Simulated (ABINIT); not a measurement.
**Run report: LaSb, optical-spectrum calculation (part 1 of 2)**

System: LaSb (Fm-3m, 2 atoms in the cell).
Method: Kohn-Sham DFT of a periodic cell, LDA, HGH LDA semicore, no spin polarisation (ABINIT 10.8.3).

The structure derives from an entry of the Crystallography Open Database.

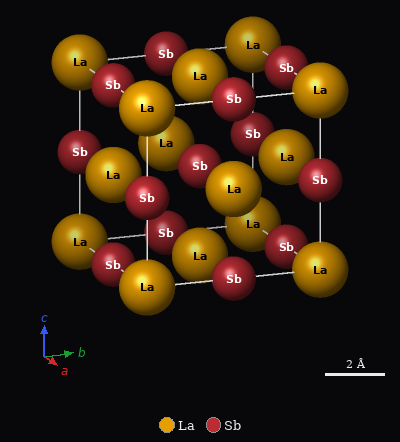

**Figure 1.** The structure as given in the input (spheres-only view of the cell 4 times as large as that of the calculation, set on its symmetry axes, seen slightly off an axis). An atom can appear more than once, as a periodic image.

The input:
```
# Datasets
ndtset 3

# Pseudopotentials
pp_dirpath "./"
pseudos "La_sc.hgh, Sb.hgh"

# Structure
acell 3*1.0
rprim
     0.0000000000     6.0508574142     6.0508574142
     6.0508574142     0.0000000000     6.0508574142
     6.0508574142     6.0508574142     0.0000000000
ntypat 2
znucl 57 51
natom 2
typat 1 2
chkprim 0
chksymtnons 0
tolsym 1.0e-6
xred
            0.0            0.0            0.0
            1/2            1/2            1/2

# Plane-wave basis
ecut 41.0
ecutsm 0.5

# k points
ngkpt 6 6 6
nshiftk 4
shiftk
     0.5000000000     0.5000000000     0.5000000000
     0.5000000000     0.0000000000     0.0000000000
     0.0000000000     0.5000000000     0.0000000000
     0.0000000000     0.0000000000     0.5000000000
istwfk *1

# Exchange and correlation
ixc 7

# Bands and occupations
occopt 3
tsmear 0.00183747

# SCF cycle
nstep 80

# Output
iomode 3
prteig 0
prtebands 0

# Dataset 1: ground state
nband1 15
tolvrs1 1.0e-12
prtden1 1
prtwf1 0
kptopt1 1

# Dataset 2: empty bands at fixed density
iscf2 -3
getden2 1
nband2 24
nbdbuf2 4
tolwfr2 1.0e-12
nstep2 120
prtden2 0
kptopt2 1

# Dataset 3: wave functions and velocity matrix elements in the full zone
optdriver3 8
wfk_task3 "wfk_optics_fullbz"
getwfk3 2
nband3 20
kptopt3 1
prtevk3 1
inclvkb3 2
```

File optic.abi:
```
&FILES
 ddkfile_1 = 'runo_DS3_1_EVK.nc',
 ddkfile_2 = 'runo_DS3_2_EVK.nc',
 ddkfile_3 = 'runo_DS3_3_EVK.nc',
 wfkfile = 'runo_DS3_WFK.nc'
/
&PARAMETERS
 broadening = 0.003675,
 domega = 0.002,
 maxomega = 0.8,
 scissor = 0.000000,
 tolerance = 0.002
/
&COMPUTATIONS
 num_lin_comp = 1,
 lin_comp = 11,
 num_nonlin_comp = 0
/
```

Launch command:
```bash
abinit run.abi > log 2>&1
optic optic.abi > optic.log 2>&1
```

Log:
```
.Version 10.8.3 of ABINIT
 DATASET    1 : space group Fm -3 m (#225); Bravais cF (face-center cubic)
================================================================================
 Values of the parameters that define the memory need for DATASET  1.
     intxc =       0    ionmov =       0      iscf =       7    lmnmax =       7
     lnmax =       7     mgfft =      50  mpssoang =       4    mqgrid =    3001
     natom =       2  nloc_mem =       1    nspden =       1   nspinor =       1
    nsppol =       1      nsym =      48    n1xccc =       0    ntypat =       2
    occopt =       3   xclevel =       1
       mpw =        5615          nfft =      125000          nkpt =          28
================================================================================
================================================================================

 DATASET    2 : space group Fm -3 m (#225); Bravais cF (face-center cubic)
================================================================================
 Values of the parameters that define the memory need for DATASET  2.
     intxc =       0    ionmov =       0      iscf =      -3    lmnmax =       7
     lnmax =       7     mgfft =      50  mpssoang =       4    mqgrid =    3001
     natom =       2  nloc_mem =       1    nspden =       1   nspinor =       1
    nsppol =       1      nsym =      48    n1xccc =       0    ntypat =       2
    occopt =       3   xclevel =       1
       mpw =        5615          nfft =      125000          nkpt =          28
================================================================================
================================================================================

 DATASET    3 : space group Fm -3 m (#225); Bravais cF (face-center cubic)
================================================================================
 Values of the parameters that define the memory need for DATASET  3.
     intxc =       0    ionmov =       0      iscf =       7    lmnmax =       7
     lnmax =       7     mgfft =      50  mpssoang =       4    mqgrid =    3001
     natom =       2  nloc_mem =       1    nspden =       1   nspinor =       1
    nsppol =       1      nsym =      48    n1xccc =       0    ntypat =       2
    occopt =       3   xclevel =       1
       mpw =        5615          nfft =      125000          nkpt =          28
================================================================================
================================================================================

--------------------------------------------------------------------------------
------------- Echo of variables that govern the present computation ------------
--------------------------------------------------------------------------------
 -outvars: echo values of preprocessed input variables --------
            acell      1.0000000000E+00  1.0000000000E+00  1.0000000000E+00 Bohr
              amu      1.38905500E+02  1.21753000E+02
          chkprim           0
      chksymtnons           0
             ecut      4.10000000E+01 Hartree
           ecutsm      5.00000000E-01 Hartree
           getden1          0
           getden2          1
           getden3          0
           getwfk1          0
           getwfk2          0
           getwfk3          2
             iscf1          7
             iscf2         -3
             iscf3          7
              ixc           7
           jdtset        1    2    3
         kptrlatt        6   -6    6     -6    6    6     -6   -6    6
          kptrlen      7.26102890E+01
            natom           2
            nband1         15
            nband2         24
            nband3         20
           nbdbuf1          0
           nbdbuf2          4
           nbdbuf3          0
           ndtset           3
            ngfft          50      50      50
             nkpt          28
            nstep1         80
            nstep2        120
            nstep3         80
             nsym          48
           ntypat           2
           occopt           3
        optdriver1          0
        optdriver2          0
        optdriver3          8
           prtden1          1
           prtden2          0
           prtden3          1
        prtebands           0
           prteig           0
           prtevk1          0
           prtevk2          0
           prtevk3          1
            prtwf1          0
            prtwf2          1
            prtwf3          1
            rprim      0.0000000000E+00  6.0508574142E+00  6.0508574142E+00
                       6.0508574142E+00  0.0000000000E+00  6.0508574142E+00
                       6.0508574142E+00  6.0508574142E+00  0.0000000000E+00
           shiftk      5.00000000E-01  5.00000000E-01  5.00000000E-01
          spgroup         225
           tolsym      1.00000000E-06
           tolvrs1     1.00000000E-12
           tolvrs2     0.00000000E+00
           tolvrs3     0.00000000E+00
           tolwfr1     0.00000000E+00
           tolwfr2     1.00000000E-12
           tolwfr3     0.00000000E+00
           tsmear      1.83747000E-03 Hartree
            typat      1  2
         wfk_task1          0
         wfk_task2          0
         wfk_task3          7
           xangst      0.0000000000E+00  0.0000000000E+00  0.0000000000E+00
                       3.2019758478E+00  3.2019758478E+00  3.2019758478E+00
            xcart      0.0000000000E+00  0.0000000000E+00  0.0000000000E+00
                       6.0508574142E+00  6.0508574142E+00  6.0508574142E+00
             xred      0.0000000000E+00  0.0000000000E+00  0.0000000000E+00
                       5.0000000000E-01  5.0000000000E-01  5.0000000000E-01
            znucl       57.00000   51.00000

================================================================================

 chkinp: Checking input parameters for consistency, jdtset=   1.

 chkinp: Checking input parameters for consistency, jdtset=   2.

 chkinp: Checking input parameters for consistency, jdtset=   3.

================================================================================
== DATASET  1 ==================================================================

--- !DatasetInfo
iteration_state: {dtset: 1, }
dimensions: {natom: 2, nkpt: 28, mband: 15, nsppol: 1, nspinor: 1, nspden: 1, mpw: 5615, }
cutoff_energies: {ecut:  41.0, pawecutdg:  -1.0, }
electrons: {nelect:   1.60000000E+01, charge:   0.00000000E+00, occopt:   3.00000000E+00, tsmear:   1.83747000E-03, }
meta: {optdriver: 0, ionmov: 0, optcell: 0, iscf: 7, paral_kgb: 0, }
...

 Exchange-correlation functional for the present dataset will be:
  LDA: Perdew-Wang 92 LSD fit to Ceperley-Alder data - ixc=7
  J.P.Perdew and Y.Wang, PRB 45, 13244 (1992)

 Real(R)+Recip(G) space primitive vectors, cartesian coordinates (Bohr,Bohr^-1):
 R(1)=  0.0000000  6.0508574  6.0508574  G(1)= -0.0826329  0.0826329  0.0826329
 R(2)=  6.0508574  0.0000000  6.0508574  G(2)=  0.0826329 -0.0826329  0.0826329
 R(3)=  6.0508574  6.0508574  0.0000000  G(3)=  0.0826329  0.0826329 -0.0826329
 Unit cell volume ucvol=  4.4307858E+02 bohr^3
 Angles (23,13,12)=  6.00000000E+01  6.00000000E+01  6.00000000E+01 degrees

 getcut: wavevector=  0.0000  0.0000  0.0000  ngfft=  50  50  50
         ecut(hartree)=     41.000   => boxcut(ratio)=   2.02794

--- Pseudopotential description ------------------------------------------------
- pspini: atom type   1  psp file is ./La_sc.hgh
  57.00000  11.00000     10605                znucl, zion, pspdat
    3    1    3    0      2001   0.00000      pspcod,pspxc,lmax,lloc,mmax,r2well

 pspatm : COMMENT -
  the projectors are not normalized,
  so that the KB energies are not consistent with
  definition in PRB44, 8503 (1991).
  However, this does not influence the results obtained hereafter.

- pspini: atom type   2  psp file is ./Sb.hgh
  51.00000   5.00000     10605                znucl, zion, pspdat
    3    1    2    0      2001   0.00000      pspcod,pspxc,lmax,lloc,mmax,r2well

 pspatm : COMMENT -
  the projectors are not normalized,
  so that the KB energies are not consistent with
  definition in PRB44, 8503 (1991).
  However, this does not influence the results obtained hereafter.

   1.43475000E+03                                ecore*ucvol(ha*bohr**3)
--------------------------------------------------------------------------------

================================================================================

--- !BeginCycle
iteration_state: {dtset: 1, }
solver: {iscf: 7, nstep: 80, nline: 4, wfoptalg: 0, }
tolerances: {tolvrs: 1.00E-12, }
...

     iter   Etot(hartree)      deltaE(h)  residm     vres2
 ETOT  1  -37.112781911162    -3.711E+01 5.217E-02 4.797E+03
 ETOT  2  -37.453174167407    -3.404E-01 6.549E-02 1.842E+01
 ETOT  3  -37.455614256967    -2.440E-03 3.033E-02 1.237E+00
 ETOT  4  -37.456104115816    -4.899E-04 1.738E-02 1.666E-01
 ETOT  5  -37.456290447324    -1.863E-04 8.915E-03 1.504E-02
 ETOT  6  -37.456355918009    -6.547E-05 6.152E-03 1.679E-02
 ETOT  7  -37.456381149963    -2.523E-05 1.064E-02 4.794E-03
 ETOT  8  -37.456390970516    -9.821E-06 5.230E-03 2.067E-04
 ETOT  9  -37.456394414092    -3.444E-06 3.893E-03 3.010E-04
 ETOT 10  -37.456395813739    -1.400E-06 3.220E-03 2.499E-05
 ETOT 11  -37.456396344392    -5.307E-07 2.662E-03 9.439E-05
 ETOT 12  -37.456396582336    -2.379E-07 2.211E-03 1.818E-05
 ETOT 13  -37.456396674409    -9.207E-08 2.792E-03 4.001E-05
 ETOT 14  -37.456396718833    -4.442E-08 2.385E-03 3.488E-05
 ETOT 15  -37.456396737914    -1.908E-08 2.806E-03 2.181E-05
 ETOT 16  -37.456396747473    -9.559E-09 2.183E-03 1.390E-05
 ETOT 17  -37.456396751303    -3.831E-09 2.087E-03 1.379E-05
 ETOT 18  -37.456396754181    -2.878E-09 1.626E-03 3.142E-06
 ETOT 19  -37.456396755151    -9.697E-10 1.494E-03 2.234E-06
 ETOT 20  -37.456396755667    -5.162E-10 1.188E-03 1.697E-06
 ETOT 21  -37.456396756009    -3.418E-10 1.033E-03 2.006E-07
 ETOT 22  -37.456396756123    -1.142E-10 9.804E-04 1.030E-07
 ETOT 23  -37.456396756185    -6.210E-11 8.878E-04 1.171E-08
 ETOT 24  -37.456396756211    -2.569E-11 1.052E-03 2.900E-08
 ETOT 25  -37.456396756226    -1.543E-11 8.834E-04 2.452E-09
 ETOT 26  -37.456396756232    -5.635E-12 1.030E-03 1.067E-09
 ETOT 27  -37.456396756237    -5.187E-12 7.956E-04 8.248E-11
 ETOT 28  -37.456396756239    -2.082E-12 8.873E-04 4.797E-14

 At SCF step   28       vres2   =  4.80E-14 < tolvrs=  1.00E-12 =>converged.

 Cartesian components of stress tensor (hartree/bohr^3)
  sigma(1 1)= -9.46592990E-07  sigma(3 2)=  0.00000000E+00
  sigma(2 2)= -9.46592990E-07  sigma(3 1)=  0.00000000E+00
  sigma(3 3)= -9.46592990E-07  sigma(2 1)=  0.00000000E+00
```

Timing: the ABINIT run behind this (2 atoms in its input) needed 9.3 min (wall time) on one thread of Arm Neoverse V1. The host was shared with other jobs, which can slow a run.
